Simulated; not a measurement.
Single-point calculation, with input and output: BaTiO₃ (part 1 of 2)

The run: single-point calculation of BaTiO₃ (Amm2, 5 atoms in the cell). Method and program: DFT r2SCAN+U, scalar-relativistic, plane waves, PAW, Ueff = 4 eV on Ti d, spin-polarised.

The structure derives from an entry of the Crystallography Open Database. It belongs to a series of runs on one base structure; here: volume fm: 1.3 V/V0. Figures and captions count atoms from 1; the log counts them from 0 in places.

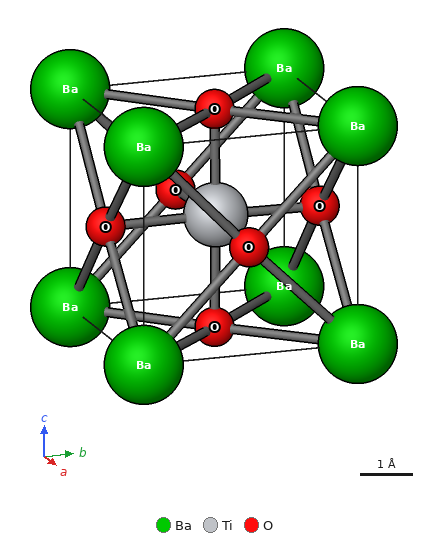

**Figure 1.** The input geometry (ball-and-stick view of the cell of the calculation, seen slightly off an axis). An atom can appear more than once, as a periodic image.

The input
```yaml
crystal:
  lattice:
    - [4.3482183854, 0.0, 0.0]
    - [0.0, 3.0963361789, 3.1058858666]
    - [0.0, -3.0963361789, 3.1058858666]
  atoms:
    - { symbol: Ba, position: [0.0, 0.0, 0.0] }
    - { symbol: Ti, position: [0.5, 0.5079, 0.5079], spin: 2.5 }
    - { symbol: O, position: [0.0, 0.4921, 0.4921] }
    - { symbol: O, position: [0.5, 0.50251, 0.99371] }
    - { symbol: O, position: [0.5, 0.99371, 0.50251] }
basis:
  ecutwfc: 500
kpoints:
  mp_grid: { grid: [6, 6, 6] }
hamiltonian:
  xc: r2scan
  hubbard: { sites: [{ species: Ti, l: d, u_eff: 4.0 }] }
scf:
  occupations: { method: gaussian, width: 0.02 }
output:
  forces: true
  stress: true
  eigenvalues: true
  populations: true
magnetization:
  spin_polarized: true
```

Launched with:
```bash
dft run input.yaml --threads 1 --pin off --max-ram 2560MiB --backend cpu --events-out ev --progress --plain --runs-dir out
```

The program's output
```
Warning: where an SCF of this run starts from atoms to list the orders of its open shells, Ti (site 1, from 0) starts with 2.00 μB on its 3d shell, in the place of the 2.50 μB that the deck gives it: its open shells can hold no more by Hund's first rule. To start from spheres of the given moment, type scf.initial_density.shell_occupations: []
Ba: projections on atomic orbitals take those of the free atom [Kr 4d10] 5s2 5p6 6s2, of charge +0.00 (hamiltonian.pseudopotentials.projection_atoms); the dataset's partial waves leave at most 9.7e-6 of an orbital's norm unspanned inside its sphere
Ti: projections on atomic orbitals take those of the free atom [Ne] 3s2 3p6 3d2 4s2, of charge +0.00 (hamiltonian.pseudopotentials.projection_atoms); the dataset's partial waves leave at most 4.1e-7 of an orbital's norm unspanned inside its sphere
O: projections on atomic orbitals take those of the free atom [He] 2s2 2p4, of charge +0.00 (hamiltonian.pseudopotentials.projection_atoms); the dataset's partial waves leave at most 1.9e-8 of an orbital's norm unspanned inside its sphere
Engine: dft, x86_64-unknown-linux-gnu
Pseudopotentials: kind: paw
Pseudopotential: Ba, paw, valence charge 10, recommended cutoff 500 eV (meta_gga), Ba.paw
Pseudopotential: Ti, paw, valence charge 12, recommended cutoff 500 eV (meta_gga), Ti.paw
Pseudopotential: O, paw, valence charge 6, recommended cutoff 500 eV (meta_gga), O.paw
Functional definition: r2SCAN
  parameter k0 = 0.174
  parameter k1 = 0.065
  parameter a1 = 4.9479
  exchange = r2scan_x(k0 = k0, k1 = k1, a1 = a1)
  correlation = r2scan_c
Crystal: 5 atoms, lattice volume = 83.632 Å³
Basis set: ecut = 500 eV, 2103 PW (Γ), exchange–correlation on 128×128×128 points (64 copies of the dense FFT grid, shifted against one another)
Bands: 27, of which v1, the nominal top of the filled ones, is band 20 counted from 1 (19 counted from 0)
Symmetry: 4 space group operations
Space group: Amm2 (ITA 38), of the structure as read, at distance tolerance 4.4e-5 Å
Magnetic group: BNS 38.187 (UNI 285), of the structure as read, at distance tolerance 4.4e-5 Å
k-points: 52 of 216 (time reversal used)
Non-local potential: Ba, projectors of the file, l = 0: 3, l = 1: 2, l = 2: 2, l = 3: 2
Non-local potential: Ti, projectors of the file, l = 0: 3, l = 1: 2, l = 2: 3, l = 3: 1
Non-local potential: O, projectors of the file, l = 0: 2, l = 1: 2, l = 2: 1
PAW form: soft (Blöchl's): semilocal exchange-correlation on the pseudo side does not see the compensation charge
PAW frozen core: Ba, regenerated for the run's functional (the file was generated under x = pbe(κ = 0.804, μ = 0.2195149727645171), c = pbe(β = 0.06672455060314922))
PAW frozen core: Ti, regenerated for the run's functional (the file was generated under x = pbe(κ = 0.804, μ = 0.2195149727645171), c = pbe(β = 0.06672455060314922))
PAW frozen core: O, regenerated for the run's functional (the file was generated under x = pbe(κ = 0.804, μ = 0.2195149727645171), c = pbe(β = 0.06672455060314922))
PAW one-centre angular grid: Ba, 302 points (default); XC on 160 Gauss nodes
PAW one-centre angular grid: Ti, 590 points (default); XC on 160 Gauss nodes
PAW one-centre angular grid: O, 302 points (default); XC on 160 Gauss nodes
Initial density: superposition of atomic densities (chi_scale 0.1, normalization cell, long waves kept (reshape's long-wave potential 0.00 eV rms))
Starting moments: Σ|m| = 2.5 μB on 1 of 5 sites
Initial wavefunctions: pseudopotential atomic-orbital guess
Functional: x = r2scan, c = r2scan; τ floored in thin density (d = 2e-4 eV/Å³)
SCF iter   1: F=—  HF=-10177.103677 eV  |F-HF|=—  |Δ(HF+E_count)|=         —  Δρ=8.68e-2 (↑8.68e-2 ↓4.84e-2)  dr2=3.98e0  dr2_τ=1.71e-1  dr2_m=3.14e0  M=0.000 μB ∫|m|=1.044 μB  β_m=0.30  ethr=3.10e-3  ⟨swp⟩=8.6  Hψ=15837  notcnv=0
preconditioner: auto → Resta (q_TF=auto, 2.413 Å⁻¹)  ε∞=4.5  [insulator: Δε(μ)=1.430 eV  Ē_g=11.965 eV  σ=0.020 eV  W_gap=1.00  n_scr=18 (ndim 8)  ℏωp=22.2 eV  f_vac=0.000  D(μ)=0.00/eV (n_scr^D=0)  ε∞_Penn≈4.5]
spin=Collinear: Resta preconditioning applied to the charge; magnetization (m = ρ↑ − ρ↓) channel mixes plain (no charge-response kernel on spin).
SCF iter   2: F=—  HF=-10177.638480 eV  |F-HF|=—  |Δ(HF+E_count)|=   5.35e-1  Δρ=5.65e-2 (↑5.65e-2 ↓3.73e-2)  dr2=1.60e0  dr2_τ=3.72e-2  dr2_m=1.48e0  M=0.000 μB ∫|m|=1.129 μB  β_m=0.30  ethr=3.10e-3  ⟨swp⟩=3.1  Hψ=6379  notcnv=0  defer=198  κ⁻¹=1.0e0(r=1)
SCF iter   3: F=—  HF=-10177.900789 eV  |F-HF|=—  |Δ(HF+E_count)|=   2.62e-1  Δρ=3.46e-2 (↑2.33e-2 ↓3.46e-2)  dr2=4.44e-1  dr2_τ=2.39e-2  dr2_m=5.49e-1  M=0.000 μB ∫|m|=1.429 μB  β_m=0.30  ethr=3.10e-3  ⟨swp⟩=3.9  Hψ=7413  notcnv=0  defer=249  κ⁻¹=1.5e-3(r=2)
SCF iter   4: F=—  HF=-10178.129696 eV  |F-HF|=—  |Δ(HF+E_count)|=   2.29e-1  Δρ=3.32e-2 (↑3.32e-2 ↓2.06e-2)  dr2=6.29e-1  dr2_τ=2.17e-2  dr2_m=5.03e-1  M=0.000 μB ∫|m|=0.952 μB  β_m=0.30  ethr=1.11e-3  ⟨swp⟩=3.1  Hψ=6055  notcnv=0  defer=241  κ⁻¹=9.9e-4(r=3)
SCF iter   5: F=—  HF=-10178.363688 eV  |F-HF|=—  |Δ(HF+E_count)|=   2.34e-1  Δρ=3.34e-2 (↑3.34e-2 ↓1.34e-2)  dr2=1.02e0  dr2_τ=9.86e-3  dr2_m=3.31e-1  M=0.000 μB ∫|m|=0.772 μB  β_m=0.30  ethr=1.11e-3  ⟨swp⟩=2.7  Hψ=4123  notcnv=0  defer=241  κ⁻¹=4.1e-4(r=4)
SCF iter   6: F=—  HF=-10178.284538 eV  |F-HF|=—  |Δ(HF+E_count)|=   7.91e-2  Δρ=1.69e-2 (↑1.69e-2 ↓1.09e-2)  dr2=5.76e-2  dr2_τ=5.14e-3  dr2_m=1.45e-1  M=0.000 μB ∫|m|=0.800 μB  β_m=0.30  ethr=1.11e-3  ⟨swp⟩=2.8  Hψ=4491  notcnv=0  defer=242  κ⁻¹=1.4e-5(r=5)
SCF iter   7: F=—  HF=-10178.335345 eV  |F-HF|=—  |Δ(HF+E_count)|=   5.08e-2  Δρ=1.37e-2 (↑1.37e-2 ↓8.44e-3)  dr2=4.72e-2  dr2_τ=1.91e-3  dr2_m=9.11e-2  M=0.000 μB ∫|m|=0.719 μB  β_m=0.30  ethr=1.44e-4  ⟨swp⟩=2.6  Hψ=3945  notcnv=0  defer=225  κ⁻¹=6.9e-6(r=6)
SCF iter   8: F=—  HF=-10178.360763 eV  |F-HF|=—  |Δ(HF+E_count)|=   2.54e-2  Δρ=8.78e-3 (↑8.78e-3 ↓7.86e-3)  dr2=8.58e-4  dr2_τ=1.14e-3  dr2_m=5.30e-2  M=0.000 μB ∫|m|=0.670 μB  β_m=0.30  ethr=1.18e-4  ⟨swp⟩=2.2  Hψ=3657  notcnv=0  defer=225  κ⁻¹=1.1e-6(r=7)
SCF iter   9: F=—  HF=-10178.381850 eV  |F-HF|=—  |Δ(HF+E_count)|=   2.11e-2  Δρ=6.99e-3 (↑6.99e-3 ↓6.74e-3)  dr2=1.82e-4  dr2_τ=6.87e-4  dr2_m=3.61e-2  M=0.000 μB ∫|m|=0.607 μB  β_m=0.30  ethr=2.14e-6  ⟨swp⟩=2.1  Hψ=4794  notcnv=0  defer=225  κ⁻¹=3.7e-7(r=8)
SCF iter  10: F=—  HF=-10178.396580 eV  |F-HF|=—  |Δ(HF+E_count)|=   1.47e-2  Δρ=6.05e-3 (↑6.05e-3 ↓5.59e-3)  dr2=3.64e-4  dr2_τ=4.85e-4  dr2_m=2.59e-2  M=0.000 μB ∫|m|=0.547 μB  β_m=0.30  ethr=4.56e-7  ⟨swp⟩=2.1  Hψ=5084  notcnv=0  defer=225
Mixer restart at iter 10: flushing history
spin-set hold released at iteration 10 (site moments contracting): the magnetisation degrees of freedom join the quasi-Newton model from the next iteration; the mixer history was flushed
SCF iter  11: F=—  HF=-10178.407179 eV  |F-HF|=—  |Δ(HF+E_count)|=   1.06e-2  Δρ=5.03e-3 (↑5.03e-3 ↓4.90e-3)  dr2=1.07e-4  dr2_τ=3.44e-4  dr2_m=1.89e-2  M=0.000 μB ∫|m|=0.494 μB  β_m=0.30  ethr=4.56e-7  ⟨swp⟩=2.3  Hψ=4578  notcnv=0  defer=224  κ⁻¹=1.0e0(r=1)
SCF iter  12: F=—  HF=-10178.435768 eV  |F-HF|=—  |Δ(HF+E_count)|=   2.86e-2  Δρ=2.40e-3 (↑2.17e-3 ↓2.40e-3)  dr2=7.43e-5  dr2_τ=9.15e-5  dr2_m=3.96e-3  M=0.000 μB ∫|m|=0.247 μB  β_m=0.30  ethr=2.67e-7  ⟨swp⟩=3.2  Hψ=6770  notcnv=0  defer=224  κ⁻¹=5.2e-3(r=2)
SCF iter  13: F=—  HF=-10178.439976 eV  |F-HF|=—  |Δ(HF+E_count)|=   4.21e-3  Δρ=1.77e-3 (↑1.77e-3 ↓1.62e-3)  dr2=4.55e-5  dr2_τ=4.96e-5  dr2_m=2.20e-3  M=0.000 μB ∫|m|=0.161 μB  β_m=0.30  ethr=1.86e-7  ⟨swp⟩=3.1  Hψ=5896  notcnv=0  defer=221  κ⁻¹=2.0e-3(r=3)
SCF iter  14: F=—  HF=-10178.443021 eV  |F-HF|=—  |Δ(HF+E_count)|=   3.05e-3  Δρ=7.50e-4 (↑5.03e-4 ↓7.50e-4)  dr2=6.71e-5  dr2_τ=1.15e-5  dr2_m=2.95e-4  M=0.000 μB ∫|m|=0.061 μB  β_m=0.30  ethr=1.14e-7  ⟨swp⟩=3.0  Hψ=6560  notcnv=0  defer=221  κ⁻¹=8.7e-4(r=4)
SCF iter  15: F=—  HF=-10178.443467 eV  |F-HF|=—  |Δ(HF+E_count)|=   4.46e-4  Δρ=1.83e-4 (↑1.83e-4 ↓1.79e-4)  dr2=1.23e-5  dr2_τ=6.52e-7  dr2_m=1.41e-5  M=0.000 μB ∫|m|=0.006 μB  β_m=0.30  ethr=1.14e-7  ⟨swp⟩=3.1  Hψ=5535  notcnv=0  defer=220  κ⁻¹=1.2e-4(r=5)
SCF iter  16: F=—  HF=-10178.443519 eV  |F-HF|=—  |Δ(HF+E_count)|=   5.13e-5  Δρ=1.53e-4 (↑4.10e-5 ↓1.53e-4)  dr2=1.89e-5  dr2_τ=6.44e-7  dr2_m=6.30e-6  M=0.000 μB ∫|m|=0.009 μB  β_m=0.30  ethr=3.08e-8  ⟨swp⟩=2.0  Hψ=4680  notcnv=0  defer=220  κ⁻¹=4.9e-5(r=6)
SCF iter  17: F=—  HF=-10178.443527 eV  |F-HF|=—  |Δ(HF+E_count)|=   8.61e-6  Δρ=6.31e-5 (↑2.24e-5 ↓6.31e-5)  dr2=4.95e-6  dr2_τ=1.10e-7  dr2_m=9.82e-7  M=0.000 μB ∫|m|=0.003 μB  β_m=0.30  ethr=3.08e-8  ⟨swp⟩=2.0  Hψ=4146  notcnv=0  defer=220  κ⁻¹=4.2e-6(r=7)
SCF iter  18: F=—  HF=-10178.443528 eV  |F-HF|=—  |Δ(HF+E_count)|=   7.59e-7  Δρ=1.52e-5 (↑1.52e-5 ↓1.03e-5)  dr2=4.29e-7  dr2_τ=7.90e-9  dr2_m=2.87e-8  M=0.000 μB ∫|m|=0.000 μB  β_m=0.30  ethr=1.24e-8  ⟨swp⟩=2.0  Hψ=4408  notcnv=0  defer=220  κ⁻¹=8.0e-7(r=8)
SCF iter  19: F=—  HF=-10178.443528 eV  |F-HF|=—  |Δ(HF+E_count)|=   1.09e-9  Δρ=8.36e-6 (↑7.23e-6 ↓8.36e-6)  dr2=1.48e-7  dr2_τ=2.08e-9  dr2_m=2.80e-8  M=0.000 μB ∫|m|=0.000 μB  β_m=0.30  ethr=1.07e-9  ⟨swp⟩=2.0  Hψ=3655  notcnv=0  defer=220  κ⁻¹=7.1e-7(r=8)
iter 20 did not close the SCF: its close was put off for a magnetic moment that had not settled (scf_convergence_deferred on its scf_iter line)
SCF iter  20: F=-10178.443528 eV  HF=-10178.443528 eV  |F-HF|=3.47e-10  |Δ(HF+E_count)|=   9.53e-8  Δρ=2.63e-6 (↑1.65e-6 ↓2.63e-6)  dr2=6.34e-9  dr2_τ=1.47e-10  dr2_m=2.54e-9  M=0.000 μB ∫|m|=0.000 μB  β_m=0.30  ethr=2.50e-10  ⟨swp⟩=11.6  Hψ=13799  notcnv=0  κ⁻¹=3.4e-7(r=8)
iter 21 did not close the SCF: its close was put off for a magnetic moment that had not settled (scf_convergence_deferred on its scf_iter line)
SCF iter  21: F=-10178.443528 eV  HF=-10178.443528 eV  |F-HF|=2.48e-9  |Δ(HF+E_count)|=   2.70e-9  Δρ=1.80e-6 (↑1.23e-6 ↓1.80e-6)  dr2=7.61e-10  dr2_τ=3.78e-11  dr2_m=1.42e-9  M=0.000 μB ∫|m|=0.000 μB  β_m=0.30  ethr=1.59e-11  ⟨swp⟩=1.3  Hψ=6437  notcnv=0  κ⁻¹=2.5e-7(r=8)
iter 22 did not close the SCF: its close was put off for a magnetic moment that had not settled (scf_convergence_deferred on its scf_iter line)
SCF iter  22: F=-10178.443528 eV  HF=-10178.443528 eV  |F-HF|=1.24e-10  |Δ(HF+E_count)|=   4.73e-9  Δρ=4.17e-7 (↑3.39e-7 ↓4.17e-7)  dr2=4.64e-11  dr2_τ=4.45e-12  dr2_m=8.46e-11  M=0.000 μB ∫|m|=0.000 μB  β_m=0.30  ethr=1.90e-12  ⟨swp⟩=1.0  Hψ=7932  notcnv=0  κ⁻¹=7.7e-8(r=8)
SCF iter  23: F=-10178.443528 eV  HF=-10178.443528 eV  |F-HF|=1.46e-11  |Δ(HF+E_count)|=  1.91e-10  Δρ=2.44e-7 (↑2.44e-7 ↓2.43e-7)  dr2=4.34e-11  dr2_τ=2.23e-12  dr2_m=2.74e-11  M=0.000 μB ∫|m|=0.000 μB  ethr=1.00e-12  ⟨swp⟩=1.0  Hψ=6803  notcnv=0
SCF 1 converged in 23 iterations: F = -10178.443528 eV  dr2 = 4.34e-11
  greatest PAW one-centre occupation: 0.999 electrons in one spin orbital (limit 2), on the Ti atom at site 1 (counted from 0), in its partial waves of l = 0
Symmetry: 1 space group operations
k-points: 112 of 216 (time reversal used)
Starting moments: Σ|m| = 2 μB on 1 of 5 sites
```

Timing: a run of the r2SCAN+U single point behind this (5 atoms in its input) needed 1.7 min on one thread of Intel Xeon 6975P-C (Granite Rapids), with a peak memory of 0.98 GiB. The host was shared with other jobs. The program was a development build.
